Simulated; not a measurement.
# Atoms in SrHfN₂

SrHfN₂ (space group R3̄m, No. 166); a = 3.291 Å and c = 17.447 Å. Cell and atoms were relaxed with LDA.

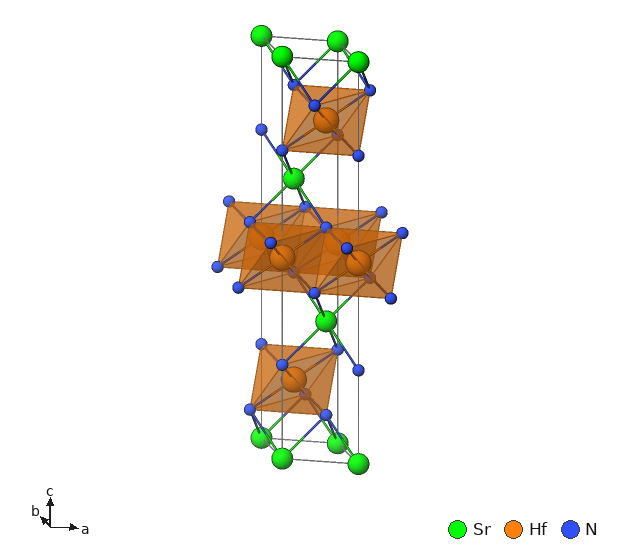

The Hf atoms sit inside the shaded polyhedra. The frame is the conventional cell. Atoms beyond the cell are drawn where they complete the neighbours of those inside.

Around each Sr lie six N, 2.58 Å away. Each Hf has six N neighbours, 2.23 Å away, at the corners of an octahedron. The HfN₆ octahedra share edges with one another. Each N is bound to three Hf and three Sr. The bonds link all atoms into one three-dimensional net.

The conventional cell holds 3 formula units in 163.6 Å³, which makes a density of 8.95 g/cm³. Whether SrHfN₂ takes this structure at room conditions isn't tested here.

Cost of the run (cell relaxation, LDA, SrHfN2, 4 atoms, k-mesh 12×12×12, cutoff 420 eV): 28 s of wall time on 2 threads of Arm Neoverse V2, shared host.
